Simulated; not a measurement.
# V_F-Ga_Mg in MgF2 (P4_2/mnm), charge −1, part 2 of 2

One charge state (−1) of a complex in MgF2 (P4_2/mnm), run in a cell of 72 host atoms with 1 site emptied and Ga put on another atom's site.

Plane-wave PAW DFT, PBEsol; relaxation and single points of a defect supercell at fixed charge in a uniform background.

So far: The structure; Relaxing the atoms, PBEsol.

In doubt: warnings of the run leave room for a lower electronic state (step 2), so energies may not be the lowest and differences between runs may mislead.

## 2. Relaxing the atoms, PBEsol (continued)

Level of this step: plane-wave PAW DFT, PBEsol; relaxation of all atoms of a defect supercell at fixed charge in a uniform background; PAW set soft_1.

Relaxation path:

```csv
step,energy less that of the first step (eV),largest force component (eV/Å)
1,0.0000,2.2704
2,-1.2627,1.8048
3,-2.6182,0.7774
4,-3.0000,0.3729
5,-3.0438,0.3056
6,-3.0971,0.1024
7,-3.1066,0.0377
8,-3.1077,0.0074
```

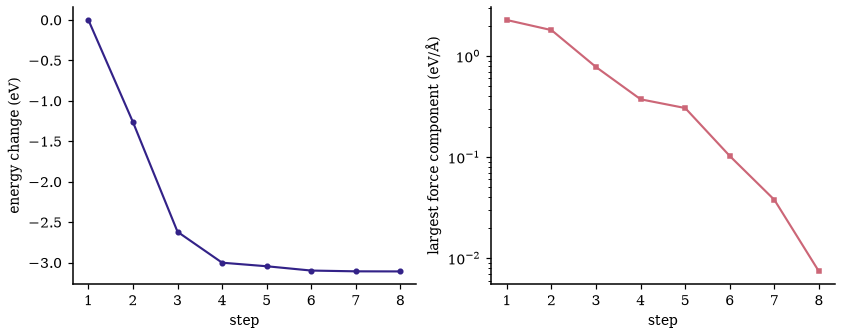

Energy and largest force along the relaxation.

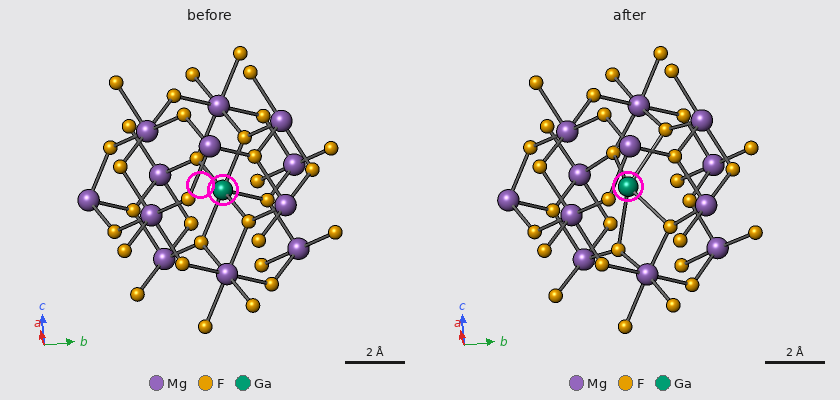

Before and after: the atoms that start within 5 Å of the centre. Ga25, which moves most, is ringed if it is among them. A ring with no atom in it marks the empty centre.

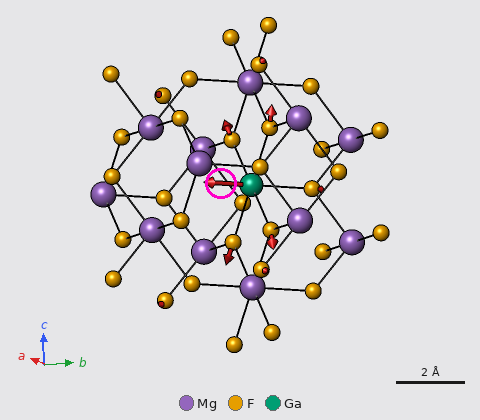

Displacements in the relaxation from the typed sites near the centre, exaggerated, the mean shift taken out; the longest in the cell stands for 0.64 Å. A ring marks the centre wherever it is empty.

The atoms that moved most (Å, from the sites as typed, ahead of the random displacement, the mean shift of all atoms taken out):

```csv
atom,dx,dy,dz,length
Ga25,0.455,-0.455,0.000,0.644
F32,0.108,0.066,0.237,0.269
F34,-0.066,-0.108,0.236,0.268
F27,0.110,0.064,-0.236,0.268
F28,-0.065,-0.108,-0.234,0.266
F29,-0.076,0.077,0.000,0.109
F71,0.067,0.066,0.026,0.098
F18,-0.066,-0.067,0.027,0.098
```

The largest force component ends at 0.0074 eV/Å, within the tolerance of 0.02 eV/Å. The energy fell by 3.11 eV, counted from the randomly displaced start.

Neighbours of the ideal centre at the end:

```csv
atom,distance (Å)
Ga25,0.348
F27,2.453
F28,2.455
F32,2.462
F34,2.463
Mg61,2.736
Mg67,2.740
F29,3.091
```

## 3. Single point

Defect states can disperse in a cell of this size, so the energy is taken again at a 2×2×2 shifted mesh, on the relaxed structure. This run also reports how far each state near the gap is spread, and the spin density at the nuclei.

The sampling is now a 2×2×2 shifted mesh.

qm1_M1.point/input.yaml

```yaml
crystal:
  checkpoint: "../qm1_M1.relax.run"
  host: checkpoint
total_charge: -1
basis:
  ecutwfc: 420
  xc_grid: 2
hamiltonian:
  xc: pbesol
  pseudopotentials: { kind: paw, paw: { folder: soft_1 }, xc_functional: pbe }
kpoints:
  mp_grid: { grid: [2, 2, 2], shift: [0.5, 0.5, 0.5] }
magnetization:
  spin_polarized: true
  initial_magnetization: 1
  spin_locking: { lock_magnetization: hard }
scf:
  occupations: { method: fermi_dirac, width: 0.01 }
  max_iter: 100
output:
  forces: true
  eigenvalues: true
  charged_corrections:
    epsilon: [2.03, 2.03, 2.06]
    static_epsilon: [5.73, 5.73, 4.84]
    defect_position: [0.325866, 0.674134, 0.5]
  eigenstates: { localisation: true }
  populations: true
  efg: {}
  band_densities: [{ bands: [v1, v1] }, { bands: [c1, c1] }]
  write_density: true
  write_potential: true
  volumetric_format: npy
checkpoint:
  read: "../qm1_M1.relax.run"
  write: "../qm1_M1.point.run"
  compress: false
  write_wavefunctions: false
  write_every: 100000
```

On the command line:

```bash
> dft run input.yaml --threads 4 --pin off --max-ram 15073MiB --backend cpu --events-out ev --progress --plain --runs-dir out
```

Numbers of over 12 decimals in the logs are rounded to 6 here.

The program printed:

```text
[...]
crystal.checkpoint: the structure is that of <dir>, a `relax` run, at its step 8: its result, under pbesol at a charge of -1 e; 71 atoms read, 0 with a starting moment; crystal.structure_sha256 for this input is
[...]
Crystal: 71 atoms, lattice volume = 791.292 Å³
Basis set: ecut = 420 eV, 15483 PW (Γ), exchange–correlation on 128×128×128 points (8 copies of the dense FFT grid, shifted against one another)
Bands: 358, of which v1, the nominal top of the filled ones, is band 287 counted from 1 (286 counted from 0)
Symmetry: 1 space group operations
[...]
k-points: 4 of 8 (time reversal used)
[...]
Stability of the state it starts from, as read at its close in the collinear treatment: not read negative (Ritz values of 1 − χ₀K, real part plus size of imaginary part, from 1.1 to 1.3, by its mixing steps under no symmetry); [...]
Starting moments: Σ|m| = 1 μB on 71 of 71 sites; this step starts from the density that it was given
[...]
iter 1 solved again at ethr=9.48e-8 eV; its pass at ethr=3.10e-3 eV (dr2=5.43e-4 eV) is discarded
[...]
SCF iter   6: F=-85446.564868 eV  HF=-85446.564868 eV  |F-HF|=1.36e-8  |Δ(HF+E_count)|=   1.09e-9  Δρ=8.62e-7 (↑8.11e-7 ↓8.62e-7)  dr2=1.56e-8  dr2_m=3.02e-10  M=1.000 μB ∫|m|=1.077 μB  ethr=1.75e-11  ⟨swp⟩=11.1  Hψ=17951  notcnv=0
SCF 1 converged in 6 iterations: F = -85446.564868 eV  dr2 = 1.56e-8
[...]
SCF converged after 6 iterations
[...]
Magnetization: 1.0000 μB (287.0000 up, 286.0000 down)
Absolute magnetization: 1.0580 μB (∫|ρ↑−ρ↓|, with the PAW one-centre terms)
[...]
Per-site moments (μB) at R_I (Å): [(0.000369999, 0.816142), (7.050170171852164e-5, 0.816059), (0.000204946, 0.821578), [... 68 left out ...]
Free energy (F): -85446.564868 eV
[...]
Internal energy: -85446.564868 eV  (E = F + TS)
E sigma→0 (E₀):  -85446.564868 eV
Fermi energy:    8.861680 (↑ 9.044632, ↓ 7.024062) eV
[...]
--- Forces (eV/Å), atoms counted from 1 ---
  atom   1  Mg     0.00193510     0.00034050    -0.00176314
  atom   2  Mg    -0.00585112     0.00829867     0.00070070
  [... 16 atoms left out ...]
  atom  19  Mg     0.00059313     0.00400313    -0.00653407
  [... 2 atoms left out ...]
  atom  22  F     -0.00174297     0.00038145     0.00367953
  [... 2 atoms left out ...]
  atom  25  Ga    -0.00090984     0.00293832     0.00241968
  [... 1 atom left out ...]
  atom  27  F     -0.00629897    -0.00321621     0.00921536
  atom  28  F      0.00185967     0.00081937     0.00687443
  atom  29  F      0.01823089    -0.01977419     0.00044781
  [... 2 atoms left out ...]
  atom  32  F     -0.00253190    -0.00455232    -0.01231320
  [... 1 atom left out ...]
  atom  34  F      0.00243192     0.00228957    -0.01139277
  [... 26 atoms left out ...]
  atom  61  Mg     0.01046108    -0.01290865    -0.01026532
  [... 5 atoms left out ...]
  atom  67  Mg     0.00928762    -0.01221470     0.01032058
  [... 4 atoms left out ...]
  max |Σ_I F_I| component: 2.84e-5 eV/Å
--- PAW observables at the nuclei: V_zz in 10²¹ V/m², potentials from the cell's mean, atoms counted from 1 ---
  [... 36 lines on atoms farther from the defect left out ...]
  atom  19  Mg V_zz =    +0.622565   η = 0.2727   by run symmetry: allowed
            electrostatic potential = -1100.533470 V   contact ρ = 7790.771743 e/Å³   contact ρ_s (e/Å³): all electrons +0.018631, valence +0.018519
  [... 4 lines on atoms farther from the defect left out ...]
  atom  22  F  V_zz =    -5.066502   η = 0.1927   by run symmetry: allowed
[...]
atom  25  Ga V_zz =   -16.096512   η = 0.1321   by run symmetry: allowed
[...]
atom  27  F  V_zz =    -4.690111   η = 0.9274   by run symmetry: allowed
[...]
atom  28  F  V_zz =    -4.688777   η = 0.9246   by run symmetry: allowed
[...]
atom  29  F  V_zz =    +3.372343   η = 0.9409   by run symmetry: allowed
[...]
atom  32  F  V_zz =    -4.672020   η = 0.9379   by run symmetry: allowed
[...]
atom  34  F  V_zz =    -4.675195   η = 0.9339   by run symmetry: allowed
[...]
atom  61  Mg V_zz =    +0.927320   η = 0.1643   by run symmetry: allowed
[...]
atom  67  Mg V_zz =    +0.932122   η = 0.1602   by run symmetry: allowed
[...]
F Makov-Payne    = n/a  (the rows are of the electrons' constant alone; dft place-levels tells what screens the charge)
[...]
--- Band table (eV; the first three rows and the last of 8) ---
[...]
[... further k-points left out ...]
--- Löwdin populations: 71 sites ---
  site symbol       q [e]    m [muB]
     0     Mg      8.3470     0.0008
     1     Mg      8.3468     0.0004
  [... 16 atoms left out ...]
    18     Mg      8.3463     0.0012
  [... 2 atoms left out ...]
    21      F      7.7751     0.0036
  [... 2 atoms left out ...]
    24     Ga     13.1054     0.5760
  [... 1 atom left out ...]
    26      F      7.7029     0.0135
    27      F      7.7028     0.0135
    28      F      7.7500     0.0197
  [... 2 atoms left out ...]
    31      F      7.7034     0.0136
  [... 1 atom left out ...]
    33      F      7.7034     0.0135
  [... 26 atoms left out ...]
    60     Mg      8.4388     0.0826
  [... 5 atoms left out ...]
    66     Mg      8.4385     0.0823
  [... 4 atoms left out ...]
  spilling = 0.004404 (of n_electrons = 573.000000)
--- Band densities, each state counted as filled ---
  window                                       electrons  max residual (eV)  cut levels
  bands: [v1, v1]                    1.000000 + 1.000000             2.3e-4           0
  bands: [c1, c1]                    1.000000 + 1.000000             1.4e-4           0
```

Run time: 2.5 min. Hardware: 4 threads of Arm Neoverse V2, shared host; peak memory 5.4 GiB; 9.9 min of CPU time.

Under PBEsol at a 2×2×2 shifted mesh the largest force component on this structure is 0.02 eV/Å.

From eigenstates.tsv, first k-point; energies on the run's zero. The participation number counts the atoms that a state is spread over, of 71; bands count from 0.

```csv
spin,band,energy (eV),occupation,participation,largest share on,share
down,280,2.041,1.00,8.0,F28,0.23
down,281,2.087,1.00,9.3,F27,0.20
down,282,2.129,1.00,13.8,F34,0.14
down,283,2.303,1.00,3.1,F29,0.55
down,284,2.521,1.00,1.7,F29,0.77
down,285,4.782,1.00,3.6,Ga25,0.50
down,286,9.348,0.00,7.4,Ga25,0.31
down,287,9.693,0.00,51.9,Ga25,0.08
down,288,10.240,0.00,12.2,Ga25,0.24
down,289,10.723,0.00,9.1,Ga25,0.30
down,290,11.150,0.00,51.4,Ga25,0.05
up,281,2.065,1.00,9.3,F27,0.19
up,282,2.113,1.00,15.5,F34,0.13
up,283,2.255,1.00,3.6,F29,0.51
up,284,2.501,1.00,1.7,F29,0.77
up,285,4.490,1.00,4.1,Ga25,0.46
up,286,8.463,1.00,5.9,Ga25,0.36
up,287,9.625,0.00,44.8,Ga25,0.10
up,288,10.056,0.00,10.3,Ga25,0.26
up,289,10.537,0.00,10.2,Ga25,0.29
up,290,11.075,0.00,54.5,Ga25,0.03
up,291,11.256,0.00,52.1,F6,0.04
```

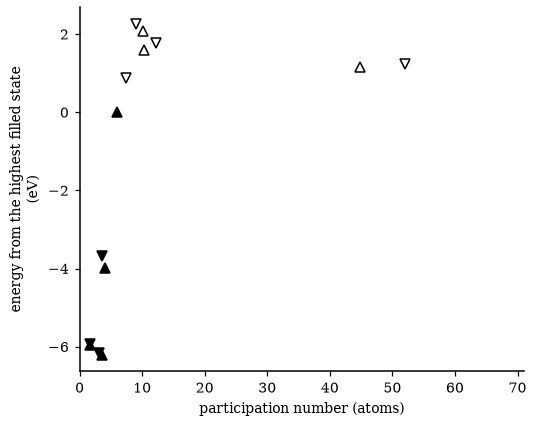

States next to the filling edge at the first k-point: energy against spread. Filled marks are occupied, open marks empty; triangles up and down are the spins.

Under PBEsol at the first k-point of a 2×2×2 shifted mesh, the highest filled state is spin up, spread over 6 of 71 atoms, and the lowest empty one, 0.88 eV above it, is spin down, spread over 7 of 71 atoms.

Löwdin populations of the atoms near the centre, and their excess over far atoms of the same element, which can also hold differences between inequivalent host sites (the log counts sites from 0):

```csv
atom,distance from the centre (Å),electrons,excess
Ga25,0.35,13.105,-
F27,2.45,7.703,-0.075
F28,2.45,7.703,-0.075
F32,2.46,7.703,-0.075
F34,2.46,7.703,-0.075
Mg61,2.74,8.439,0.092
Mg67,2.74,8.438,0.091
F29,3.09,7.750,-0.028
```

The largest moments in the atoms' spheres: Ga25 0.16, Mg61 0.02, Mg67 0.02, F29 0.02, F47 0.02, F32 0.02 μB.

Isotropic hyperfine couplings from the contact spin densities (Fermi contact term with core polarisation, no dipolar part), the largest:

```csv
atom,isotope,distance from the centre (Å),contact spin density (e/Å³),A (MHz)
Ga25,69Ga,0.35,15.7,2499.7
F47,19F,3.60,0.851,530.3
F29,19F,3.09,0.654,408.0
F32,19F,2.46,0.355,221.4
F34,19F,2.46,0.354,220.9
F28,19F,2.45,0.353,219.9
F27,19F,2.45,0.352,219.6
F9,19F,3.40,0.306,190.7
F64,19F,3.40,0.305,190.4
F15,19F,3.40,0.305,190.0
```

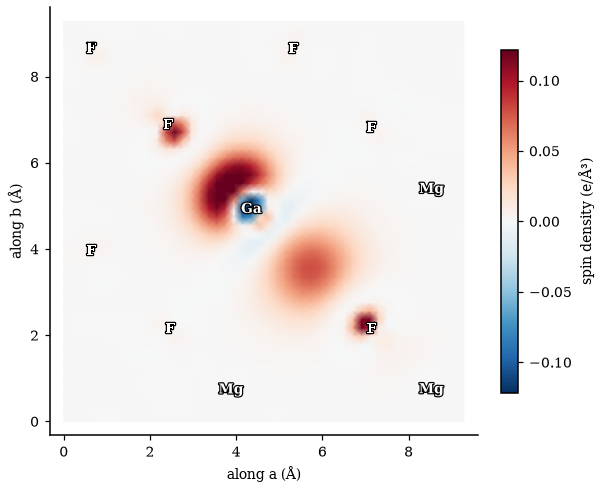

Spin density in the ab plane at fractional z = 0.500, through the centre, with atoms of Mg and F and Ga within 0.45 Å of it.

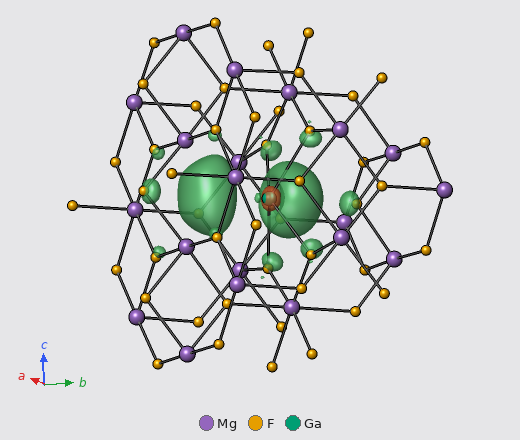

Surfaces of spin density = ±0.033 e/Å³, which hold about 50 % of the integral of its size. The two colours are the two signs. Atoms within 5.5 Å of the centre are drawn.

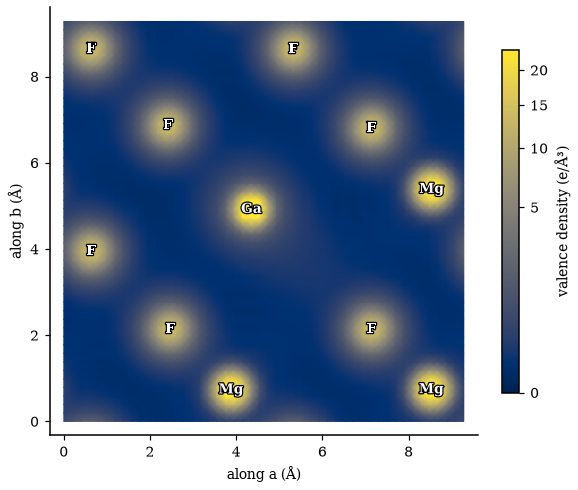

Valence density in the ab plane at fractional z = 0.500, through the centre, with atoms of Mg and F and Ga within 0.45 Å of it. It is the smooth field of the valence electrons, not physical close to the nuclei. The colour scale is stretched toward low values.

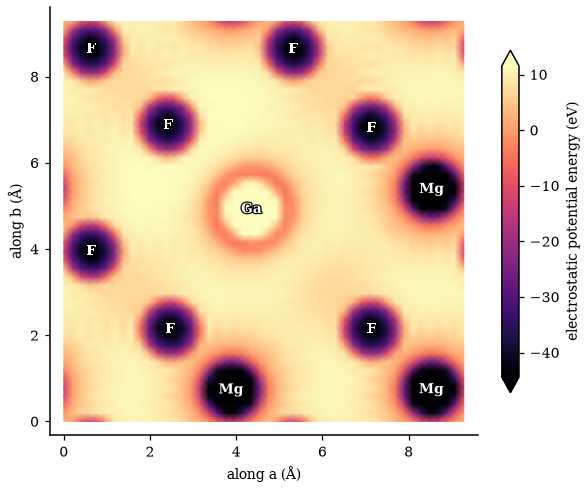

Electrostatic potential energy in the ab plane at fractional z = 0.500, through the centre, with atoms of Mg and F and Ga within 0.45 Å of it. With pseudopotentials it is smooth inside the atoms' cores, unlike the true potential.

## 4. What came out

| Property | Result |
| --- | --- |
| charge | −1 |
| total moment | 1.00 μB, locked in the input |
| energy gained in the first finished relaxation of this state as set up | 3.11 eV, from the randomly displaced start |
| largest displacement from the ideal sites | 0.64 Å |
| atoms nearest to the centre | Ga 0.35, F 2.45, F 2.45, F 2.46, F 2.46, Mg 2.74, Mg 2.74 Å |
| highest filled state at the first k-point | spin up, spread over 6 of 71 atoms |
| lowest empty state at the first k-point | 0.88 eV above it, spin down, spread over 7 of 71 atoms |
| largest contact hyperfine coupling | 2500 MHz (69Ga, Ga25) |

**Reading.** At charge −1 the cell relaxes by 3.11 eV from its start (a figure that depends in part on that start) in its first finished relaxation; after the last one (PBEsol) atoms stand up to 0.64 Å from the ideal sites; at the first k-point the highest filled state is spread over 6 of 71 atoms and the lowest empty one lies 0.88 eV above it. place-levels (PBEsol) holds charge −1 at 1 μB, and puts (0/−1) at 6.90 eV above the valence top, with a gap of 6.89 eV. The energy fell by 3.108 eV from the randomly displaced start; against the sites as typed, Ga25 ends farthest off, by 0.64 Å, once the mean shift is taken out. Against a neutral run at the same places, place-levels reads the difference in charge as narrow (1.37 Å where it is widest against the cell, wide from 1.61 Å); the carrier so read can be that of either run. What this leaves open: PBEsol makes the gap too small and tends to spread out bound carriers.

[Logs are printed without paths, hosts, clocks, repeated set-up lines and the standing remarks that a program may print on its own settings, such as how far it seeks lower states.]

[Hosts, paths, dates, database ids (printed as entryN), source tags and the programs' standing remarks are cut or masked in the printed files.]

[A defect's name tells the site on which it was built; relaxed atoms can leave that site.]

[For some hosts the program warned that the k-mesh of the response run may be too coarse for force constants and the static dielectric constant; such warnings are not shown here.]
